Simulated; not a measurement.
## SiO₂: a failed or faulty run and its cure

System: SiO₂ (P6₂22, 9 atoms in the cell).
Method of run 1: DFT, PBE, plane waves, PAW, Ueff = 4 eV on O f.

The structure derives from an entry of the Crystallography Open Database. Text and figures count atoms from 1; the logs count them from 0 in places.

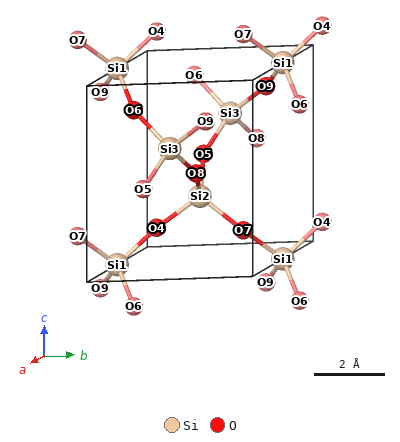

The input geometry (ball-and-stick view of the cell of the calculation, seen slightly off an axis; neighbours outside the cell are drawn fainter; atoms are numbered from 1 in the order of the input). An atom can appear more than once, as a periodic image. Near neighbours in the periodic cell (some may lie outside the picture): Si has 4 O at 1.59 Å; O has 2 Si at 1.59 Å.

The input, run 1:
```yaml
crystal:
  lattice:
    - [4.8408390844, 0.0, 0.0]
    - [-2.4204195422, 4.1922896228, 0.0]
    - [0.0, 0.0, 5.8154176469]
  atoms:
    - { symbol: Si, position: [0.5, 0.0, 0.0] }
    - { symbol: Si, position: [0.5, 0.5, 0.3333333333] }
    - { symbol: Si, position: [0.0, 0.5, 0.6666666667] }
    - { symbol: O, position: [0.4155, 0.20775, 0.1666666667] }
    - { symbol: O, position: [0.20775, 0.4155, 0.5] }
    - { symbol: O, position: [0.79225, 0.20775, 0.8333333333] }
    - { symbol: O, position: [0.5845, 0.79225, 0.1666666667] }
    - { symbol: O, position: [0.79225, 0.5845, 0.5] }
    - { symbol: O, position: [0.20775, 0.79225, 0.8333333333] }
basis:
  ecutwfc: 420
kpoints:
  mp_grid: { grid: [6, 6, 6] }
hamiltonian:
  xc: pbe
  hubbard: { sites: [{ species: O, l: f, u_eff: 4.0 }] }
scf:
  occupations: { method: gaussian, width: 0.05 }
  max_iter: 75
output:
  forces: true
  eigenvalues: true
  stress: true
```

Command:
```bash
dft run input.yaml --threads 4 --pin off --max-ram 9216MiB --backend cpu --events-out ev --progress --plain --runs-dir out
```

Hardware: 4 threads of Arm Neoverse V2, 24 GiB of memory available, shared host.

Output (run 1):
```
Error: inconsistent input (hamiltonian.hubbard.sites[].l, hamiltonian.hubbard.sites[].shell): the file of O doesn't list 4f, and it can't be added: PBE doesn't bind the shell 4f of the free atom, whose level lies at +1.15 eV. Type an atom or ion with it (hamiltonian.pseudopotentials.projection_atoms), take another file or name another shell
```

**What should be changed in this input?**

The input was spoiled on purpose: a U on a shell that isn't there (`hamiltonian.hubbard`). The program refused the input: “inconsistent input (hamiltonian.hubbard.sites[].l, hamiltonian.hubbard.sites[].shell): the file of O doesn't list 4f, and it can't be added: PBE doesn't bind the shell 4f of the free atom, whose level lies at +1.15 eV …”

A run of the same system that converges differs from this input as follows (lines with − go, lines with + come):
```diff
-  hubbard: { sites: [{ species: O, l: f, u_eff: 4.0 }] }
-  max_iter: 75
```

Output, shortened to warnings, some set-up lines, iterations and results (run 2):
```
Basis set: ecut = 420 eV, 2269 PW (Γ), exchange–correlation on 72×72×80 points (8 copies of the dense FFT grid, shifted against one another)
Symmetry: 12 space group operations
k-points: 28 of 216 (time reversal used)
Initial density: superposition of atomic densities (neutral atoms: chi_scale 0, normalization atom), corrected by the library's trained network
[...]
SCF iter   1: F=—  HF=-5321.751421 eV  |F-HF|=—  |Δ(HF+E_count)|=         —  Δρ=1.52e-3  dr2=1.36e-3  ethr=1.77e-3  ⟨swp⟩=7.1  Hψ=5179  notcnv=0  defer=14
SCF iter   2: F=—  HF=-5321.753582 eV  |F-HF|=—  |Δ(HF+E_count)|=   2.16e-3  Δρ=6.49e-4  dr2=1.45e-4  ethr=2.83e-6  ⟨swp⟩=2.3  Hψ=1812  notcnv=0  defer=32
SCF iter   3: F=—  HF=-5321.754016 eV  |F-HF|=—  |Δ(HF+E_count)|=   4.34e-4  Δρ=2.62e-4  dr2=3.10e-5  ethr=3.02e-7  ⟨swp⟩=2.1  Hψ=1370  notcnv=0  defer=13
SCF iter   4: F=—  HF=-5321.754114 eV  |F-HF|=—  |Δ(HF+E_count)|=   9.84e-5  Δρ=3.69e-5  dr2=1.20e-6  ethr=6.46e-8  ⟨swp⟩=2.0  Hψ=1529  notcnv=0  defer=13
SCF iter   5: F=—  HF=-5321.754117 eV  |F-HF|=—  |Δ(HF+E_count)|=   2.19e-6  Δρ=9.08e-6  dr2=1.36e-7  ethr=2.50e-9  ⟨swp⟩=2.6  Hψ=1538  notcnv=0  defer=13
SCF iter   6: F=-5321.754117 eV  HF=-5321.754117 eV  |F-HF|=8.51e-9  |Δ(HF+E_count)|=   2.79e-7  Δρ=1.81e-6  dr2=5.13e-9  ethr=2.08e-10  ⟨swp⟩=8.8  Hψ=3977  notcnv=0
SCF 1 converged in 6 iterations: F = -5321.754117 eV  dr2 = 5.13e-9
SCF converged after 6 iterations
Free energy (F): -5321.754117 eV
Harris-Foulkes:  -5321.754117 eV  (|F-HF|=8.51e-9)
Internal energy: -5321.754117 eV  (E = F + TS)
E sigma→0 (E₀):  -5321.754117 eV
Fermi energy:    5.236133 eV
--- Per-component energies (eV) ---
  E_band       = -228.345704
  E_kinetic    = 1216.959849
  E_local      = -3136.890011  (includes V_loc(G=0)·N_el)
  E_nonlocal   = 363.272176
  E_hartree    = 1137.051350
  E_xc         = -614.731118
  E_vxc        = -713.758983  (∫ρ·V_xc dr)
  E_paw        = -2495.816701  (= ΣΔE_a)
  E_vpaw       = -232.046161  (= ΣTr[D̂ρ^β])
  E_aug_tail   = 0.015602  (compensation charges beyond the density's cutoff)
  E_ewald      = -1791.615265
  E_smearing   = -0.000000  (= −TS)
  E_closure    = 0.000000  (closes the sum)
  Σ components = -5321.754117   (vs F -5321.754117, Δ=0.00e0)
--- Forces (eV/Å), atoms counted from 1 ---
  atom   1  Si    -0.00000000    -0.00000000     0.00000000
  atom   2  Si    -0.00000000    -0.00000000    -0.00000000
  atom   3  Si     0.00000000     0.00000000    -0.00000000
  atom   4  O     -0.51795908    -0.29904382     0.00000000
  atom   5  O      0.00000000    -0.59808763    -0.00000000
  atom   6  O      0.51795908    -0.29904382     0.00000000
  atom   7  O      0.51795908     0.29904382    -0.00000000
  atom   8  O     -0.00000000     0.59808763     0.00000000
  atom   9  O     -0.51795908     0.29904382     0.00000000
  max |Σ_I F_I| component: 2.22e-16 eV/Å
--- Stress (GPa, compression-positive) ---
       14.087197      -0.000000       0.000000
       -0.000000      14.087197       0.000000
        0.000000       0.000000       7.747746
  P = ⅓ Tr σ = 11.9740 GPa (119.740 kbar)
```

The two runs side by side:

| quantity | run 1 | run 2 |
| --- | --- | --- |
| outcome | refused | converged |
| free energy per atom (eV) | – | −591.3060 |
| gap on the mesh (eV) | – | 5.70 |
| pressure (GPa) | – | 11.97 |
| volume per atom (Å³) | – | 13.11 |
| largest force (eV/Å) | – | 0.598 |
| SCF iterations | – | 6 |
| irreducible k-points | – | 28 |
| plane waves at Γ | – | 2269 |

Notes on run 2: The cell is under a pressure of 12.0 GPa at this level, so it is not at its equilibrium volume.
